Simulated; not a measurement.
**Single-point calculation, with input and output: CaPd**

- system: CaPd (Pm-3m, 2 atoms in the cell)
- method: DFT PBEsol, scalar-relativistic, plane waves, PAW, no spin polarisation

The structure derives from a Materials Project entry. It belongs to a series of runs on one base structure; here: input drawn at random. Figures and captions count atoms from 1; the log counts them from 0 in places.

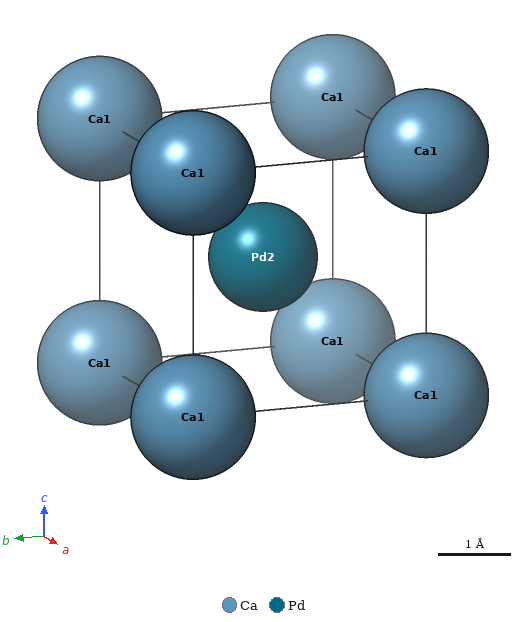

The structure as given in the input (spheres-only view of the cell of the calculation, seen slightly off an axis; atoms are numbered from 1 in the order of the input).

**Input file**
```yaml
crystal:
  lattice:
    - [0.0, 3.50568548, 0.0]
    - [3.50568548, 0.0, 0.0]
    - [0.0, 0.0, 3.50568548]
  atoms:
    - { symbol: Ca, position: [0.0, 0.0, 0.0] }
    - { symbol: Pd, position: [0.5, 0.5, 0.5] }
basis:
  ecutwfc: 420
  precision: f64
kpoints:
  mp_grid: { grid: [4, 4, 4] }
hamiltonian:
  xc: pbesol
scf:
  occupations: { method: fermi_dirac, width: 0.054 }
  max_iter: 93
output:
  forces: true
  stress: true
  eigenvalues: true
```

Launch command:
```bash
dft run input.yaml --threads 1 --pin off --max-ram 1331MiB --backend cpu --events-out ev --progress --plain --runs-dir out
```

**What the program printed**
```
Engine: dft, x86_64-unknown-linux-gnu
Pseudopotentials: kind: paw
Pseudopotential: Ca, paw, valence charge 10, recommended cutoff 420 eV (normal), Ca.paw
Pseudopotential: Pd, paw, valence charge 18, recommended cutoff 420 eV (normal), Pd.paw
Functional definition: PBEsol
  exchange = pbesol_x
  correlation = pbesol_c
Crystal: 2 atoms, lattice volume = 43.084 Å³
Basis set: ecut = 420 eV, 847 PW (Γ), exchange–correlation on 48×48×48 points (8 copies of the dense FFT grid, shifted against one another)
Bands: 18, of which v1, the nominal top of the filled ones, is band 14 counted from 1 (13 counted from 0)
Symmetry: 48 space group operations
Space group: Pm-3m (ITA 221), of the structure as read, at distance tolerance 3.5e-5 Å
k-points: 10 of 64
Non-local potential: Ca, projectors of the file, l = 0: 3, l = 1: 2, l = 2: 2
Non-local potential: Pd, projectors of the file, l = 0: 2, l = 1: 2, l = 2: 2, l = 3: 1
PAW form: soft (Blöchl's): semilocal exchange-correlation on the pseudo side does not see the compensation charge
PAW frozen core: Ca, regenerated for the run's functional, and the local potential with it (the file was generated under x = pbe(κ = 0.804, μ = 0.2195149727645171), c = pbe(β = 0.06672455060314922))
PAW frozen core: Pd, regenerated for the run's functional, and the local potential with it (the file was generated under x = pbe(κ = 0.804, μ = 0.2195149727645171), c = pbe(β = 0.06672455060314922))
PAW one-centre angular grid: Ca, 110 points (default); XC on 64 Gauss nodes
PAW one-centre angular grid: Pd, 590 points (default); XC on 64 Gauss nodes
Initial density: superposition of atomic densities (neutral atoms: chi_scale 0, normalization atom), corrected by the library's trained network
Initial wavefunctions: pseudopotential atomic-orbital guess
Functional: x = pbesol(κ = 0.804, μ = 0.12345679012345678), c = pbesol(β = 0.046)
SCF iter   1: F=—  HF=-8701.393452 eV  |F-HF|=—  |Δ(HF+E_count)|=         —  Δρ=5.46e-3  dr2=9.39e-3  ethr=1.77e-3  ⟨swp⟩=5.8  Hψ=934  notcnv=0
preconditioner: auto → Resta (q_TF=auto, 2.539 Å⁻¹)  ε∞=5.2  [insulator: Δε(μ)=0.446 eV  Ē_g=11.644 eV  σ=0.054 eV  W_gap=0.68  n_scr=18 (ndim 8)  ℏωp=24.0 eV  f_vac=0.000  D(μ)=2.17/eV (n_scr^D=18)  ε∞_Penn≈5.2]
SCF iter   2: F=—  HF=-8701.391193 eV  |F-HF|=—  |Δ(HF+E_count)|=   2.26e-3  Δρ=3.16e-3  dr2=4.15e-3  ethr=3.35e-5  ⟨swp⟩=2.8  Hψ=373  notcnv=0
SCF iter   3: F=—  HF=-8701.390532 eV  |F-HF|=—  |Δ(HF+E_count)|=   6.61e-4  Δρ=1.45e-3  dr2=9.21e-4  ethr=1.48e-5  ⟨swp⟩=2.0  Hψ=237  notcnv=0
SCF iter   4: F=—  HF=-8701.390379 eV  |F-HF|=—  |Δ(HF+E_count)|=   1.53e-4  Δρ=3.87e-4  dr2=4.37e-5  ethr=3.29e-6  ⟨swp⟩=2.1  Hψ=218  notcnv=0
SCF iter   5: F=—  HF=-8701.390363 eV  |F-HF|=—  |Δ(HF+E_count)|=   1.60e-5  Δρ=4.89e-5  dr2=7.71e-7  ethr=1.56e-7  ⟨swp⟩=2.7  Hψ=276  notcnv=0
SCF iter   6: F=—  HF=-8701.390364 eV  |F-HF|=—  |Δ(HF+E_count)|=   3.17e-7  Δρ=2.11e-5  dr2=2.87e-7  ethr=3.57e-10  ⟨swp⟩=5.0  Hψ=738  notcnv=0
SCF iter   7: F=-8701.390364 eV  HF=-8701.390364 eV  |F-HF|=8.88e-9  |Δ(HF+E_count)|=   3.42e-8  Δρ=3.42e-6  dr2=1.07e-8  ethr=3.57e-10  ⟨swp⟩=2.8  Hψ=593  notcnv=0
SCF 1 converged in 7 iterations: F = -8701.390364 eV  dr2 = 1.07e-8
  greatest PAW one-centre occupation: 0.999 electrons in one spin orbital (limit 2), on the Pd atom at site 1 (counted from 0), in its partial waves of l = 0
SCF converged after 7 iterations
Free energy (F): -8701.390364 eV
Harris-Foulkes:  -8701.390364 eV  (|F-HF|=8.88e-9)
Internal energy: -8701.370896 eV  (E = F + TS)
E sigma→0 (E₀):  -8701.380630 eV
Entropy (-TS):   -0.019468 eV (-9.734 meV/atom)
Fermi energy:    11.480746 eV
--- Per-component energies (eV) ---
  E_band       = -376.203937
  E_kinetic    = 795.883810
  E_local      = -3105.865949  (includes V_loc(G=0)·N_el)
  E_nonlocal   = 284.368643
  E_hartree    = 1214.307530
  E_xc         = -303.748488
  E_vxc        = -381.762422  (∫ρ·V_xc dr)
  E_paw        = -4523.127305  (= ΣΔE_a)
  E_vpaw       = -397.448159  (= ΣTr[D̂ρ^β])
  E_aug_tail   = 0.000190  (compensation charges beyond the density's cutoff)
  E_ewald      = -3063.610646
  E_core_change = 0.421318  (= ΣΔE_core)
  E_smearing   = -0.019468  (= −TS)
  E_closure    = 0.000000  (closes the sum)
  Σ components = -8701.390364   (vs F -8701.390364, Δ=0.00e0)
--- Forces (eV/Å), atoms counted from 1 ---
  atom   1  Ca    -0.00000000     0.00000000     0.00000000
  atom   2  Pd     0.00000000     0.00000000     0.00000000
  max |Σ_I F_I| component: 6.42e-29 eV/Å
--- Stress (GPa, compression-positive) ---
       -0.172591       0.000000       0.000000
        0.000000      -0.172591       0.000000
        0.000000       0.000000      -0.172591
  P = ⅓ Tr σ = -0.1726 GPa (-1.726 kbar)
--- Band table (eV; the first three rows and the last of 10) ---
  k-point 0: bands = ["-72.1363", "-37.9040", "-37.9040", "-37.9040", "-28.6841", "-9.7018", "-9.7018", "-9.7018", "6.3892", "8.3524", "8.3524", "9.7171", "9.7171", "9.7171", "14.6363", "14.6363", "17.4090", "17.4090"]
  k-point 1: bands = ["-72.1360", "-37.9107", "-37.9035", "-37.9035", "-28.6726", "-9.8349", "-9.6933", "-9.6933", "7.2876", "8.5614", "8.7742", "9.5903", "9.5903", "9.7891", "13.8784", "14.2692", "15.8867", "15.8867"]
  k-point 2: bands = ["-72.1358", "-37.9173", "-37.9030", "-37.9030", "-28.6611", "-9.9644", "-9.6848", "-9.6848", "8.4409", "8.7988", "9.4709", "9.4709", "9.8637", "9.9832", "11.3276", "13.8694", "15.1170", "15.1170"]
  k-point 9: bands = ["-72.1348", "-37.9146", "-37.9146", "-37.9146", "-28.6223", "-9.8953", "-9.8953", "-9.8953", "8.9032", "8.9032", "8.9032", "10.3301", "10.3301", "12.0683", "12.0683", "12.0683", "16.2245", "18.0577"]
```

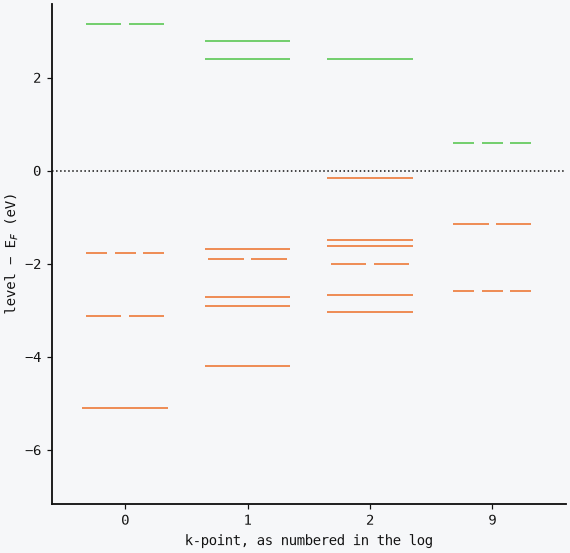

Kohn–Sham levels near the Fermi level (dotted) at the few k-points that the log prints; levels within 0.02 eV of each other stand side by side. The system is metallic on the full mesh.

**Summary**

| quantity | value |
| --- | --- |
| outcome | converged |
| space group (tolerance 0.01 Å) | Pm-3m (221) |
| electrons treated | 28 |
| free energy | −8701.3904 eV |
| Fermi energy | 11.481 eV |
| gap on the k-point mesh | none (metallic) |
| pressure | −0.17 GPa |
| largest force (length of the vector) | under 0.001 eV/Å |
| hardware | 1 thread of an x86-64 CPU, shared host |
| wall time | 2.6 s |
| peak memory | 0.29 GiB |
